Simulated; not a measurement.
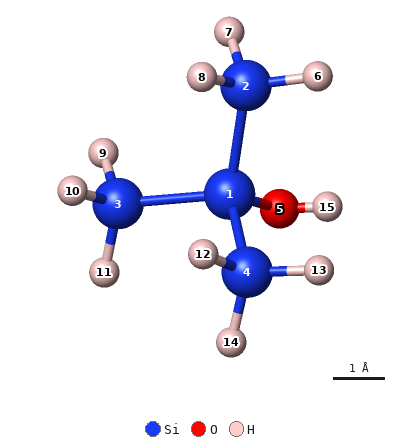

Figure 1. The structure (ball-and-stick view, seen at a tilt; atoms are numbered from 1 in the order of the input). Bond lengths as drawn: H–O 0.96 Å, H–Si 1.49 Å, O–Si 1.67 Å and Si–Si 2.34 to 2.35 Å.

# Single-point calculation of Si4H10O

The run: single-point calculation of Si4H10O. Method and program: RHF-CCSD(T), frozen core/def2-TZVPP.

The geometry comes from this level: PBE0-D4/def2-TZVP.

**The program's output**
```
Functional definition: HF
  name "HF"
  cite "Fock, Z. Phys. 61, 126 (1930) doi:10.1007/BF01340294"
  parent pbe
  exchange = exact_x
  correlation = 0
1928 factors; integrals over basis functions are off by at most 7.3e-4 eV
mean field evaluation 1: about -33642.8818 eV, gradient 3.8e1 eV
mean field evaluation 2: about -33643.2229 eV, gradient 3.9e1 eV
mean field evaluation 4: about -33647.4178 eV, gradient 4.6e0 eV
mean field evaluation 8: about -33647.5368 eV, gradient 1.5e-1 eV
mean field evaluation 16: about -33647.5370 eV, gradient 1.7e-6 eV
mean field -33647.53699303 eV, -1236.5241773742 hartree, gradient 1.7e-6 eV, S^2 0.000000; 0 other end points of the search recorded, 0 dependent functions left out
21 core orbitals not correlated: weight in the atoms' cores, before any rotation towards them, 1.000 or more for the frozen orbitals, at most 0.000 for the correlated occupied ones
reference -33647.53699303 eV, -1236.5241773742 hartree; 16, 16 occupied and 302, 302 virtual orbitals, 1928 factors
second order -20.34791979 eV of doubles, -0.00000000 eV of singles
cycle   1  -21.80340616 eV  change    -1.5e0 eV  update   1.2e-1
cycle   2  -22.50997617 eV  change   -7.1e-1 eV  update   3.8e-2
cycle   3  -22.63515369 eV  change   -1.3e-1 eV  update   1.9e-2
cycle   4  -22.62520262 eV  change    1.0e-2 eV  update   4.9e-3
cycle   5  -22.62214253 eV  change    3.1e-3 eV  update   1.9e-3
cycle   6  -22.62195558 eV  change    1.9e-4 eV  update   5.3e-4
cycle   7  -22.62162439 eV  change    3.3e-4 eV  update   1.8e-4
cycle   8  -22.62161451 eV  change    9.9e-6 eV  update   5.8e-5
cycle   9  -22.62164884 eV  change   -3.4e-5 eV  update   2.5e-5
```

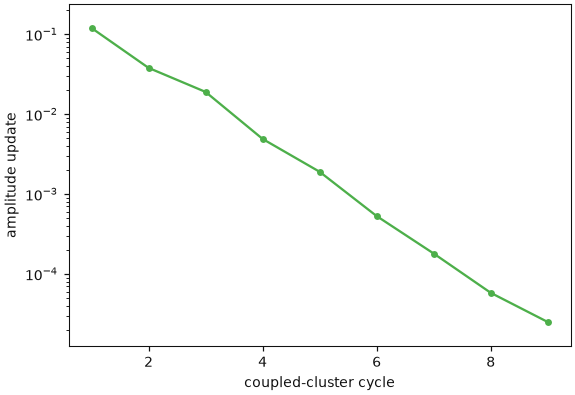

Figure 2. Convergence of the coupled-cluster equations: amplitude update against the coupled-cluster cycle. The residual falls at every step.

```
perturbative correction -0.82101818 eV, -0.0301718615 hartree
Total energy: -33670.97966005 eV, -1237.3856794969 hartree
```

This output came from the following input.

**Input**
```yaml
crystal:
  periodic: [false, false, false]
  atoms:
    - {symbol: Si, position_ang: [-0.746506, -0.694985, -0.406672]}
    - {symbol: Si, position_ang: [1.180710, -1.814687, 0.335605]}
    - {symbol: Si, position_ang: [-0.131679, 0.927450, -1.975200]}
    - {symbol: Si, position_ang: [-1.705044, 0.364172, 1.458340]}
    - {symbol: O, position_ang: [-1.816633, -1.721993, -1.165528]}
    - {symbol: H, position_ang: [0.817737, -2.910009, 1.279433]}
    - {symbol: H, position_ang: [1.939883, -2.410121, -0.797779]}
    - {symbol: H, position_ang: [2.062355, -0.851808, 1.051273]}
    - {symbol: H, position_ang: [0.537654, 0.312390, -3.152799]}
    - {symbol: H, position_ang: [0.823756, 1.859094, -1.314264]}
    - {symbol: H, position_ang: [-1.313129, 1.703508, -2.438550]}
    - {symbol: H, position_ang: [-0.679183, 1.216322, 2.119970]}
    - {symbol: H, position_ang: [-2.183053, -0.646544, 2.444475]}
    - {symbol: H, position_ang: [-2.860855, 1.217814, 1.070140]}
    - {symbol: H, position_ang: [-2.163751, -2.450150, -0.647303]}
basis:
  gaussian: {orbitals: def2-TZVPP}
correlation: {method: ccsd_t}
```

Run as:
```bash
dft run in.yaml --threads 4 --pin off --events-out ev --progress --plain --max-ram 41984MiB --backend cuda --devices 0, --max-vram 37GiB
```

**Key numbers**

```csv
quantity,value
outcome,converged
total energy,−33670.9797 eV
mean-field energy,−33647.5370 eV
CCSD correlation,−22.6216 eV
(T) correction,−0.8210 eV
T1 diagnostic,0.014
SCF solution under orbital rotations,stable
hardware,"4 CPU threads and a GPU, shared host"
wall time,4 s (CPU time 5 s)
peak memory,1.1 GiB
```

Hardware: one NVIDIA H100 GPU, with 4 threads of AMD EPYC 7R13. The machine and GPU were shared, and the program was a development build.
